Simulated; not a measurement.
# Charge state +1 of O_i (6-fold void) in SiO2 (P3_221)

Aim: the structure, spin and electronic states of O_i (6-fold void) in SiO2 (P3_221) with charge +1. The model is a cell of 72 host atoms with 1 O put in.

Calculated with an electronic-structure code; plane-wave PAW DFT, PBEsol, HSE06 and PBE0; relaxation and single points of a defect supercell at fixed charge in a uniform background.

**1. Starting point**

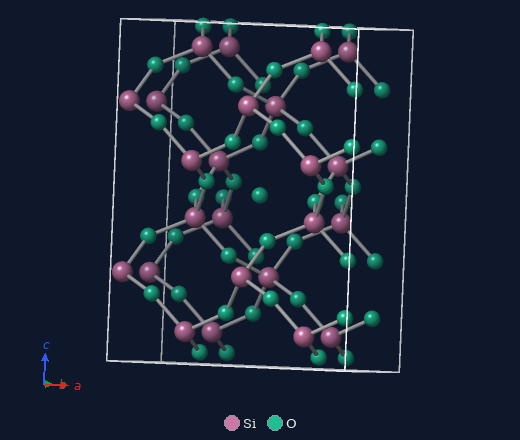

Start, viewed from a free direction; silicon pink, oxygen teal.

The cell holds 73 atoms: 24 Si and 49 O. Cell: a = 9.896 Å, b = 9.896 Å, c = 10.882 Å, α = 90.0°, β = 90.0°, γ = 120.0°. It derives from SiO2 (space group P3_221). Nearest the centre at fractional (0.463, 0.174, 0.405): O73 at 0.00 Å, O9 at 2.18 Å, Si3 at 2.19 Å, O17 at 2.19 Å, O40 at 2.19 Å, O23 at 2.19 Å, O7 at 2.37 Å, O43 at 2.63 Å. The cell carries charge +1.

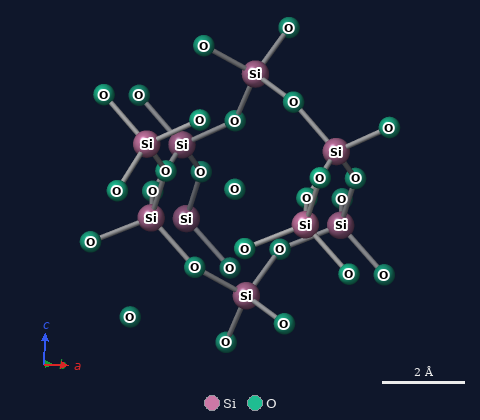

The atoms within 5 Å of the centre. Bonds to atoms that aren't drawn are left out.

Coordinates:

```xyz
73
Lattice="9.8965 0.0000 0.0000 -4.9482 8.5706 0.0000 0.0000 0.0000 10.8825" Properties=species:S:1:pos:R:3 pbc="T T T"
Si   -1.1635    2.0152    1.8137
Si    1.3106    2.2701    0.0000
Si    2.3270    0.0000    3.6275
O    -1.0939    3.1405    2.9817
O     0.7926    3.6624    4.7954
O     0.3013    1.7677    1.1679
O     1.3802    1.1448    4.2733
O     2.7754    2.5176    0.6458
O     3.2668    0.6229    2.4595
Si   -1.1635    2.0152    7.2550
Si    1.3106    2.2701    5.4412
Si    2.3270    0.0000    9.0687
O    -1.0939    3.1405    8.4229
O     0.7926    3.6624   10.2367
O     0.3013    1.7677    6.6092
O     1.3802    1.1448    9.7145
O     2.7754    2.5176    6.0870
O     3.2668    0.6229    7.9008
Si   -3.6376    6.3005    1.8137
Si   -1.1635    6.5554    0.0000
Si   -0.1471    4.2853    3.6275
O    -3.5680    7.4258    2.9817
O    -1.6815    7.9477    4.7954
O    -2.1728    6.0530    1.1679
O    -1.0939    5.4301    4.2733
O     0.3013    6.8029    0.6458
O     0.7926    4.9082    2.4595
Si   -3.6376    6.3005    7.2550
Si   -1.1635    6.5554    5.4412
Si   -0.1471    4.2853    9.0687
O    -3.5680    7.4258    8.4229
O    -1.6815    7.9477   10.2367
O    -2.1728    6.0530    6.6092
O    -1.0939    5.4301    9.7145
O     0.3013    6.8029    6.0870
O     0.7926    4.9082    7.9008
Si    3.7848    2.0152    1.8137
Si    6.2589    2.2701    0.0000
Si    7.2752    0.0000    3.6275
O     3.8543    3.1405    2.9817
O     5.7409    3.6624    4.7954
O     5.2495    1.7677    1.1679
O     6.3284    1.1448    4.2733
O     7.7236    2.5176    0.6458
O     8.2150    0.6229    2.4595
Si    3.7848    2.0152    7.2550
Si    6.2589    2.2701    5.4412
Si    7.2752    0.0000    9.0687
O     3.8543    3.1405    8.4229
O     5.7409    3.6624   10.2367
O     5.2495    1.7677    6.6092
O     6.3284    1.1448    9.7145
O     7.7236    2.5176    6.0870
O     8.2150    0.6229    7.9008
Si    1.3106    6.3005    1.8137
Si    3.7848    6.5554    0.0000
Si    4.8011    4.2853    3.6275
O     1.3802    7.4258    2.9817
O     3.2668    7.9477    4.7954
O     2.7754    6.0530    1.1679
O     3.8543    5.4301    4.2733
O     5.2495    6.8029    0.6458
O     5.7409    4.9082    2.4595
Si    1.3106    6.3005    7.2550
Si    3.7848    6.5554    5.4412
Si    4.8011    4.2853    9.0687
O     1.3802    7.4258    8.4229
O     3.2668    7.9477   10.2367
O     2.7754    6.0530    6.6092
O     3.8543    5.4301    9.7145
O     5.2495    6.8029    6.0870
O     5.7409    4.9082    7.9008
O     3.7237    1.4855    4.4089
```

The host's dielectric constants go in as inputs: (2.49, 2.49, 2.52) for the electrons alone, (4.63, 4.63, 4.85) with the ions, from a response run on this crystal (DFPT, PBEsol) at that run's own cell.

The cell's shortest repeat is 9.9 Å.

Spin is on, and the cell's moment is fixed at 1 μB.

**2. Relaxation, PBEsol**

Each atom starts 0.05 Å or so off its site in a random direction. Forces are taken at one point at (¼, ¼, ¼). The cell holds 1 electron fewer than the neutral one, with a uniform background that keeps it neutral on the whole. The electron count is odd, so at least one spin is unpaired; this run locks the moment at 1 μB.

qp1_M1.relax/input.yaml reads:

```yaml
crystal:
  lattice:
    - [4.94823701, 0.0, 0.0]
    - [-2.4741185, 4.28529895, 0.0]
    - [0.0, 0.0, 5.44124108]
  atoms:
    - { symbol: Si, position: [0.0, 0.470263, 0.333333] }
    - { symbol: Si, position: [0.529737, 0.529737, 0.0] }
    - { symbol: Si, position: [0.470263, 0.0, 0.666667] }
    - { symbol: O, position: [0.145358, 0.732865, 0.547981] }
    - { symbol: O, position: [0.587508, 0.854642, 0.881314] }
    - { symbol: O, position: [0.267135, 0.412492, 0.214648] }
    - { symbol: O, position: [0.412492, 0.267135, 0.785352] }
    - { symbol: O, position: [0.854642, 0.587508, 0.118686] }
    - { symbol: O, position: [0.732865, 0.145358, 0.452019] }
  supercell: [2, 2, 2]
  defects:
    - { interstitial: { symbol: O, position: [0.462931, 0.173328, 0.405135] } }
total_charge: 1
basis:
  ecutwfc: 420
  xc_grid: 2
hamiltonian:
  xc: pbesol
  pseudopotentials: { kind: paw, paw: { folder: soft_1 }, xc_functional: pbe }
kpoints:
  mp_grid: { grid: [1, 1, 1], shift: [0.25, 0.25, 0.25] }
magnetization:
  spin_polarized: true
  initial_magnetization: 1
  spin_locking: { lock_magnetization: hard }
scf:
  occupations: { method: fixed }
  max_iter: 80
output:
  forces: true
  charged_corrections:
    epsilon: [2.49, 2.49, 2.52]
    static_epsilon: [4.63, 4.63, 4.85]
    defect_position: [0.463281, 0.173531, 0.405135]
relax:
  f_tol: 0.02
  max_steps: 60
  random_displacement: { amplitude: 0.05, seed: 2747 }
checkpoint:
  write: "../qp1_M1.relax.run"
  compress: false
  write_wavefunctions: true
  write_every: 100000
```

Launch:

```console
dft run input.yaml --threads 8 --pin off --max-ram 18841MiB --backend cpu --events-out ev --progress --plain --runs-dir out
```

Numbers of over 12 decimals in the logs are rounded to 6 here.

The log of the run:

```text
[... repeated set-up lines and file paths are left out, and long positions are rounded to six places ...]
Engine: dft, aarch64-unknown-linux-gnu
Pseudopotentials: kind: paw
Pseudopotential: Si, paw, valence charge 4, recommended cutoff 420 eV (normal), soft_1/Si.paw
Pseudopotential: O, paw, valence charge 6, recommended cutoff 420 eV (normal), soft_1/O.paw
Functional definition: PBEsol
  exchange = pbesol_x
  correlation = pbesol_c
Crystal: 73 atoms, lattice volume = 923.038 Å³
Basis set: ecut = 420 eV, 18049 PW (Γ), exchange–correlation on 144×144×150 points (8 copies of the dense FFT grid, shifted against one another)
Bands: 268, of which v1, the nominal top of the filled ones, is band 195 counted from 1 (194 counted from 0)
Symmetry: 1 space group operations
k-points: 1
Non-local potential: Si, projectors of the file, l = 0: 2, l = 1: 2, l = 2: 1
Non-local potential: O, projectors of the file, l = 0: 2, l = 1: 2, l = 2: 1
PAW form: soft (Blöchl's): semilocal exchange-correlation on the pseudo side does not see the compensation charge
PAW frozen core: Si, regenerated for the run's functional, and the local potential with it (the file was generated under x = pbe(κ = 0.804, μ = 0.219515), c = pbe(β = 0.066725))
PAW frozen core: O, regenerated for the run's functional, and the local potential with it (the file was generated under x = pbe(κ = 0.804, μ = 0.219515), c = pbe(β = 0.066725))
PAW one-centre angular grid: Si, 110 points (default); XC on 64 Gauss nodes
PAW one-centre angular grid: O, 110 points (default); XC on 64 Gauss nodes
Initial density: superposition of atomic densities (chi_scale 0.1, normalization cell, long waves kept (reshape's long-wave potential 0.17 eV rms))
Starting moments: Σ|m| = 1 μB on 73 of 73 sites
Initial wavefunctions: pseudopotential atomic-orbital guess
Functional: x = pbesol(κ = 0.804, μ = 0.123457), c = pbesol(β = 0.046)
SCF iter   1: F=—  HF=-42514.329355 eV  |F-HF|=—  |Δ(HF+E_count)|=         —  Δρ=6.97e-2 (↑6.53e-2 ↓6.97e-2)  dr2=1.52e2  dr2_m=1.08e0  M=1.000 μB ∫|m|=1.049 μB  β_m=0.30  ethr=3.10e-3  ⟨swp⟩=5.0  Hψ=1744  notcnv=0  defer=136
preconditioner: auto → Resta (q_TF=auto, 2.362 Å⁻¹)  ε∞=2.8  [insulator: Δε(μ)=0.106 eV  Ē_g=17.820 eV  n_scr=212 (ndim 8)  ℏωp=24.1 eV  f_vac=0.007  ε∞_Penn≈2.8]
spin=Collinear: Resta preconditioning applied to the charge; magnetization (m = ρ↑ − ρ↓) channel mixes plain (no charge-response kernel on spin).
SCF iter   2: F=—  HF=-42480.109046 eV  |F-HF|=—  |Δ(HF+E_count)|=    3.42e1  Δρ=3.14e-2 (↑3.14e-2 ↓3.06e-2)  dr2=3.14e1  dr2_m=3.97e-1  M=1.000 μB ∫|m|=1.082 μB  β_m=0.40  ethr=3.10e-3  ⟨swp⟩=4.0  Hψ=958  notcnv=0  defer=143
SCF iter   3: F=—  HF=-42473.819682 eV  |F-HF|=—  |Δ(HF+E_count)|=    6.29e0  Δρ=2.16e-2 (↑2.06e-2 ↓2.16e-2)  dr2=9.46e0  dr2_m=3.31e-1  M=1.000 μB ∫|m|=1.089 μB  β_m=0.40  ethr=3.10e-3  ⟨swp⟩=3.0  Hψ=898  notcnv=0  defer=143
SCF iter   4: F=—  HF=-42473.905583 eV  |F-HF|=—  |Δ(HF+E_count)|=   8.59e-2  Δρ=2.36e-2 (↑2.36e-2 ↓2.31e-2)  dr2=2.91e1  dr2_m=4.10e-2  M=1.000 μB ∫|m|=1.060 μB  β_m=0.49  ethr=2.43e-3  ⟨swp⟩=2.5  Hψ=800  notcnv=0  defer=143  recentre
SCF iter   5: F=—  HF=-42474.428926 eV  |F-HF|=—  |Δ(HF+E_count)|=   5.23e-1  Δρ=1.57e-2 (↑1.47e-2 ↓1.57e-2)  dr2=7.01e0  dr2_m=1.08e-1  M=1.000 μB ∫|m|=1.164 μB  β_m=0.42  ethr=2.43e-3  ⟨swp⟩=3.0  Hψ=701  notcnv=0  defer=143
SCF iter   6: F=—  HF=-42473.825289 eV  |F-HF|=—  |Δ(HF+E_count)|=   6.04e-1  Δρ=9.75e-3 (↑9.75e-3 ↓9.72e-3)  dr2=3.60e0  dr2_m=4.83e-2  M=1.000 μB ∫|m|=1.238 μB  β_m=0.56  ethr=1.80e-3  ⟨swp⟩=2.0  Hψ=557  notcnv=0  defer=143
SCF iter   7: F=—  HF=-42473.609200 eV  |F-HF|=—  |Δ(HF+E_count)|=   2.16e-1  Δρ=8.70e-3 (↑8.70e-3 ↓7.00e-3)  dr2=2.43e0  dr2_m=1.13e-1  M=1.000 μB ∫|m|=1.478 μB  β_m=0.48  ethr=9.26e-4  ⟨swp⟩=2.0  Hψ=598  notcnv=0  defer=143
SCF iter   8: F=—  HF=-42473.469546 eV  |F-HF|=—  |Δ(HF+E_count)|=   1.40e-1  Δρ=6.37e-3 (↑6.31e-3 ↓6.37e-3)  dr2=1.45e0  dr2_m=1.53e-1  M=1.000 μB ∫|m|=1.599 μB  β_m=0.74  ethr=6.25e-4  ⟨swp⟩=2.0  Hψ=555  notcnv=0  defer=140
SCF iter   9: F=—  HF=-42473.486616 eV  |F-HF|=—  |Δ(HF+E_count)|=   1.71e-2  Δρ=5.25e-3 (↑4.57e-3 ↓5.25e-3)  dr2=1.10e0  dr2_m=6.95e-2  M=1.000 μB ∫|m|=1.825 μB  β_m=0.86  ethr=3.72e-4  ⟨swp⟩=2.5  Hψ=698  notcnv=0  defer=143
SCF iter  10: F=—  HF=-42473.401033 eV  |F-HF|=—  |Δ(HF+E_count)|=   8.56e-2  Δρ=4.07e-3 (↑4.07e-3 ↓3.96e-3)  dr2=6.67e-1  dr2_m=1.19e-2  M=1.000 μB ∫|m|=1.882 μB  β_m=0.70  ethr=2.84e-4  ⟨swp⟩=3.0  Hψ=824  notcnv=0  defer=143
SCF iter  11: F=—  HF=-42473.366220 eV  |F-HF|=—  |Δ(HF+E_count)|=   3.48e-2  Δρ=2.79e-3 (↑2.58e-3 ↓2.79e-3)  dr2=4.04e-1  dr2_m=3.56e-3  M=1.000 μB ∫|m|=1.895 μB  β_m=0.75  ethr=1.71e-4  ⟨swp⟩=2.0  Hψ=625  notcnv=0  defer=143
SCF iter  12: F=—  HF=-42473.674136 eV  |F-HF|=—  |Δ(HF+E_count)|=   3.08e-1  Δρ=1.99e-2 (↑1.99e-2 ↓1.87e-3)  dr2=5.66e0  dr2_m=8.94e-1  M=1.000 μB ∫|m|=2.990 μB  β_m=0.62  ethr=1.04e-4  ⟨swp⟩=2.5  Hψ=702  notcnv=0  defer=143  recentre
SCF iter  13: F=—  HF=-42473.411713 eV  |F-HF|=—  |Δ(HF+E_count)|=   2.62e-1  Δρ=1.58e-2 (↑1.58e-2 ↓1.10e-3)  dr2=3.27e0  dr2_m=5.97e-1  M=1.000 μB ∫|m|=2.959 μB  β_m=0.25  ethr=1.04e-4  ⟨swp⟩=2.5  Hψ=704  notcnv=0  defer=143
SCF iter  14: F=—  HF=-42473.425621 eV  |F-HF|=—  |Δ(HF+E_count)|=   1.39e-2  Δρ=4.61e-3 (↑4.61e-3 ↓2.45e-3)  dr2=7.76e-1  dr2_m=1.47e-2  M=1.000 μB ∫|m|=1.888 μB  β_m=0.21  ethr=1.04e-4  ⟨swp⟩=3.0  Hψ=699  notcnv=0  defer=143
SCF iter  15: F=—  HF=-42473.405673 eV  |F-HF|=—  |Δ(HF+E_count)|=   1.99e-2  Δρ=5.69e-3 (↑5.69e-3 ↓1.45e-3)  dr2=7.13e-1  dr2_m=4.71e-2  M=1.000 μB ∫|m|=1.940 μB  β_m=0.43  ethr=1.04e-4  ⟨swp⟩=2.0  Hψ=701  notcnv=0  defer=143
SCF iter  16: F=—  HF=-42473.363642 eV  |F-HF|=—  |Δ(HF+E_count)|=   4.20e-2  Δρ=3.90e-3 (↑3.90e-3 ↓8.83e-4)  dr2=2.71e-1  dr2_m=2.86e-2  M=1.000 μB ∫|m|=2.035 μB  β_m=0.63  ethr=1.04e-4  ⟨swp⟩=2.0  Hψ=403  notcnv=0  defer=140
SCF iter  17: F=—  HF=-42473.444677 eV  |F-HF|=—  |Δ(HF+E_count)|=   8.10e-2  Δρ=1.33e-2 (↑1.33e-2 ↓5.06e-4)  dr2=2.67e0  dr2_m=3.77e-1  M=1.000 μB ∫|m|=2.999 μB  β_m=0.53  ethr=6.98e-5  ⟨swp⟩=2.0  Hψ=405  notcnv=0  defer=143  recentre
SCF iter  18: F=—  HF=-42473.367097 eV  |F-HF|=—  |Δ(HF+E_count)|=   7.76e-2  Δρ=6.31e-3 (↑6.31e-3 ↓2.73e-4)  dr2=6.37e-1  dr2_m=8.35e-2  M=1.000 μB ∫|m|=2.617 μB  β_m=0.38  ethr=6.98e-5  ⟨swp⟩=2.0  Hψ=405  notcnv=0  defer=143
SCF iter  19: F=—  HF=-42473.374115 eV  |F-HF|=—  |Δ(HF+E_count)|=   7.02e-3  Δρ=5.70e-3 (↑5.70e-3 ↓2.21e-4)  dr2=4.74e-1  dr2_m=6.99e-2  M=1.000 μB ∫|m|=2.024 μB  β_m=0.50  ethr=6.98e-5  ⟨swp⟩=1.5  Hψ=554  notcnv=0  defer=143
[...]
relax step  12: F+E_penalty+E_count = -42477.75717506 eV  Δ(F+E_penalty+E_count) = -5.130e-3 eV  max|allowed force component| = 6.343e-2 eV/Å  Δτ_max = 0.0563 Å  (8 SCF iters, dr2 threshold 1.99e-6 eV, accepted)
relax step  13: F+E_penalty+E_count = -42477.75790682 eV  Δ(F+E_penalty+E_count) = -7.318e-4 eV  max|allowed force component| = 2.434e-2 eV/Å  Δτ_max = 0.0091 Å  (6 SCF iters, dr2 threshold 1.65e-6 eV, accepted)
relax step  14: F+E_penalty+E_count = -42477.75758337 eV  Δ(F+E_penalty+E_count) = +3.234e-4 eV  max|allowed force component| = 5.138e-2 eV/Å  Δτ_max = 0.0288 Å  (9 SCF iters, rejected (line search))
SCF iter   1: F=—  HF=-42477.758016 eV  |F-HF|=—  |Δ(HF+E_count)|=         —  Δρ=9.48e-4 (↑7.00e-4 ↓9.48e-4)  dr2=4.51e-3  dr2_m=2.56e-3  M=1.000 μB ∫|m|=1.075 μB  β_m=0.30  ethr=1.16e-5  ⟨swp⟩=6.0  Hψ=1067  notcnv=0  defer=143
SCF iter   2: F=—  HF=-42477.758365 eV  |F-HF|=—  |Δ(HF+E_count)|=   3.49e-4  Δρ=6.63e-4 (↑5.02e-4 ↓6.63e-4)  dr2=2.06e-3  dr2_m=1.35e-3  M=1.000 μB ∫|m|=1.075 μB  β_m=0.62  ethr=1.16e-6  ⟨swp⟩=2.0  Hψ=944  notcnv=0  defer=143
SCF iter   3: F=—  HF=-42477.759208 eV  |F-HF|=—  |Δ(HF+E_count)|=   8.43e-4  Δρ=2.14e-4 (↑1.53e-4 ↓2.14e-4)  dr2=8.45e-4  dr2_m=4.49e-5  M=1.000 μB ∫|m|=1.075 μB  β_m=0.52  ethr=5.31e-7  ⟨swp⟩=2.0  Hψ=793  notcnv=0  defer=141
SCF iter   4: F=—  HF=-42477.759081 eV  |F-HF|=—  |Δ(HF+E_count)|=   1.27e-4  Δρ=3.71e-5 (↑3.63e-5 ↓3.71e-5)  dr2=1.61e-5  dr2_m=2.88e-6  M=1.000 μB ∫|m|=1.075 μB  β_m=0.72  ethr=2.17e-7  ⟨swp⟩=2.0  Hψ=792  notcnv=0  defer=136
SCF iter   5: F=—  HF=-42477.758059 eV  |F-HF|=—  |Δ(HF+E_count)|=   1.02e-3  Δρ=1.68e-5 (↑1.65e-5 ↓1.68e-5)  dr2=6.79e-6  dr2_m=2.35e-7  M=1.000 μB ∫|m|=1.075 μB  β_m=0.63  ethr=4.13e-9  ⟨swp⟩=2.0  Hψ=789  notcnv=0  defer=136
SCF iter   6: F=—  HF=-42477.758058 eV  |F-HF|=—  |Δ(HF+E_count)|=   1.27e-6  Δρ=3.59e-6 (↑3.59e-6 ↓3.57e-6)  dr2=2.77e-7  dr2_m=4.69e-8  M=1.000 μB ∫|m|=1.075 μB  β_m=0.68  ethr=1.75e-9  ⟨swp⟩=2.0  Hψ=789  notcnv=0  defer=136
iter 7 did not close the SCF: its close was put off for a magnetic moment that had not settled (scf_convergence_deferred on its scf_iter line)
SCF iter   7: F=-42477.758058 eV  HF=-42477.758058 eV  |F-HF|=5.03e-8  |Δ(HF+E_count)|=   1.70e-7  Δρ=1.54e-6 (↑1.36e-6 ↓1.54e-6)  dr2=4.97e-8  dr2_m=5.79e-9  M=1.000 μB ∫|m|=1.075 μB  β_m=0.84  ethr=2.57e-11  ⟨swp⟩=4.0  Hψ=1605  notcnv=0
SCF iter   8: F=-42477.758058 eV  HF=-42477.758058 eV  |F-HF|=2.76e-9  |Δ(HF+E_count)|=   6.19e-8  Δρ=5.69e-7 (↑5.54e-7 ↓5.69e-7)  dr2=8.65e-9  dr2_m=9.11e-11  M=1.000 μB ∫|m|=1.075 μB  ethr=1.28e-11  ⟨swp⟩=2.0  Hψ=1410  notcnv=0
SCF 15 converged in 8 iterations: F = -42477.758058 eV  dr2 = 8.65e-9
relax step  15: F+E_penalty+E_count = -42477.75805844 eV  Δ(F+E_penalty+E_count) = -1.516e-4 eV  max|allowed force component| = 5.804e-3 eV/Å  Δτ_max = 0.0095 Å  (8 SCF iters, accepted)
NSCF: frozen V_eff on 1 k-points
the band table was solved once a step of the walk had ended and its energy, with any forces and stress, was formed, with the checks that follow a solve (2913 applications of the Hamiltonian). They found nothing against the state; [...]
SCF converged after 8 iterations
Stability checked in part: among states of this total moment the steps that led to this state did not find it unstable. No probe was made; neither looks for a lower state of another moment (fixed_total_moment; see scf.lower_state_search)
Magnetization: 1.0000 μB (195.0000 up, 194.0000 down)
Absolute magnetization: 1.0752 μB (∫|ρ↑−ρ↓|, with the PAW one-centre terms)
Spin contamination: 0.0020 ħ² per cell (⟨S²⟩ above its minimum at these occupations)
Per-site moments (μB) at R_I (Å): [(3.5694990793361904e-6, 0.667710), (4.420120265010293e-5, 0.667285), (-0.000315273, 0.664273), [... 70 left out ...]
Free energy (F): -42477.758058 eV
Harris-Foulkes:  -42477.758058 eV  (|F-HF|=2.76e-9)
Internal energy: -42477.758058 eV  (E = F + TS)
E sigma→0 (E₀):  -42477.758058 eV
Fermi energy:    2.401143 (↑ 2.394463, ↓ 2.401143) eV
--- Per-component energies (eV) ---
  E_band       = -1744.694962
  E_kinetic    = 9439.111268
  E_local      = -23843.838252  (includes V_loc(G=0)·N_el)
  E_nonlocal   = 3109.912975
  E_hartree    = 8691.154825
  E_xc         = -4818.530774
  E_vxc        = -5608.512523  (∫ρ·V_xc dr)
  E_paw        = -19687.507809  (= ΣΔE_a)
  E_vpaw       = -2223.721957  (= ΣTr[D̂ρ^β])
  E_aug_tail   = 0.040669  (compensation charges beyond the density's cutoff)
  E_ewald      = -15370.587527
  E_core_change = 2.486565  (= ΣΔE_core)
  E_smearing   = -0.000000  (= −TS)
  E_closure    = 0.000000  (closes the sum)
  E_deformation_potential = 11.774479  (in the stress; not in F)
  Σ components = -42477.758058   (vs F -42477.758058, Δ=0.00e0)
--- Forces (eV/Å), atoms counted from 1 ---
  atom   1  Si     0.00124018    -0.00168717     0.00040903
  atom   2  Si     0.00211992     0.00103680    -0.00022904
  atom   3  Si    -0.00124937     0.00199351    -0.00402478
  [... 3 atoms left out ...]
  atom   7  O      0.00049371    -0.00528193    -0.00005230
  [... 1 atom left out ...]
  atom   9  O      0.00000111    -0.00286915     0.00199238
  [... 7 atoms left out ...]
  atom  17  O      0.00163551    -0.00072390    -0.00393092
  [... 5 atoms left out ...]
  atom  23  O      0.00168057     0.00071175     0.00132996
  [... 13 atoms left out ...]
  atom  37  Si    -0.00123142     0.00103404    -0.00083569
  [... 2 atoms left out ...]
  atom  40  O      0.00127676     0.00032310     0.00056700
  [... 2 atoms left out ...]
  atom  43  O     -0.00160768    -0.00026595    -0.00132260
  [... 7 atoms left out ...]
  atom  51  O     -0.00580445    -0.00188599    -0.00273172
  [... 21 atoms left out ...]
  atom  73  O     -0.00116118     0.00109506     0.00426438
  max |Σ_I F_I| component: 5.79e-6 eV/Å
--- Charged-cell corrections in eV (Makov–Payne, q = +1.000 e, ε = [4.630, 4.630, 4.850]) ---
  F (periodic)     = -42477.758058  (uncorrected; the corrections below are reported, never added to it)
  E_corr1          = +0.446651  (monopole, q²α_M/2ε̄L, of the cell on which ε is isotropic)
  F Makov-Payne    = -42477.311407  (F + E_corr1; no measured alignment; for a localised charge, not one spread in a band: unchecked)
  no potential alignment in this run, which stands beside a crystal: run the host's input off dft write-host-input, and read the two finished runs by dft place-levels (neither reads a slab, a wire or a sheet, whose cell leaves a vacuum)
--- Band table (eV) ---
  k-point 0 ↑: bands = ["-21.3274", "-16.7975", "-16.6819", "-16.5643", [... 260 left out ...] "13.9947", "14.0787", "14.1238", "14.1494"]
  k-point 0 ↓: bands = ["-20.8697", "-16.7918", "-16.6725", "-16.5596", [... 260 left out ...] "14.0003", "14.0877", "14.1298", "14.1559"]
--- Relaxed structure (15 steps of the walk, 13 accepted, 0 SCFs on fresh bases) ---
  F+E_penalty+E_count = -42477.75805844 eV   max|allowed force component| = 5.804e-3 eV/Å
  atoms:
    - { symbol: Si, position: [-0.003887, 0.234898, 0.164432] }
    - { symbol: Si, position: [0.262929, 0.268179, -0.002009] }
    - { symbol: Si, position: [0.226665, -0.004620, 0.332495] }
    [... 3 atoms left out ...]
    - { symbol: O, position: [0.173835, 0.111152, 0.398222] }
    [... 1 atom left out ...]
    - { symbol: O, position: [0.358780, 0.080968, 0.227661] }
    [... 7 atoms left out ...]
    - { symbol: O, position: [0.419981, 0.264070, 0.547875] }
    [... 5 atoms left out ...]
    - { symbol: O, position: [0.288089, 0.922962, 0.438095] }
    [... 13 atoms left out ...]
    - { symbol: Si, position: [0.496568, 0.236586, 0.163488] }
    [... 2 atoms left out ...]
    - { symbol: O, position: [0.579485, 0.373251, 0.267294] }
    [... 2 atoms left out ...]
    - { symbol: O, position: [0.703922, 0.129830, 0.396141] }
    [... 7 atoms left out ...]
    - { symbol: O, position: [0.649656, 0.212504, 0.616789] }
    [... 21 atoms left out ...]
    - { symbol: O, position: [0.472406, 0.226400, 0.444021] }
```

Elapsed: 3.9 min, on 8 threads of Arm Neoverse V2, shared host; peak memory 2.7 GiB; 30 min of CPU time.

[end of part 1 of 3]

[Logs are printed without paths, hosts, clocks, repeated set-up lines and the standing remarks that a program may print on its own settings, such as how far it seeks lower states.]

[Hosts, paths, dates, database ids (printed as entryN), source tags and the programs' standing remarks are cut or masked in the printed files.]

[A defect's name tells the site on which it was built; relaxed atoms can leave that site.]

[For some hosts the program warned that the k-mesh of the response run may be too coarse for force constants and the static dielectric constant; such warnings are not shown here.]
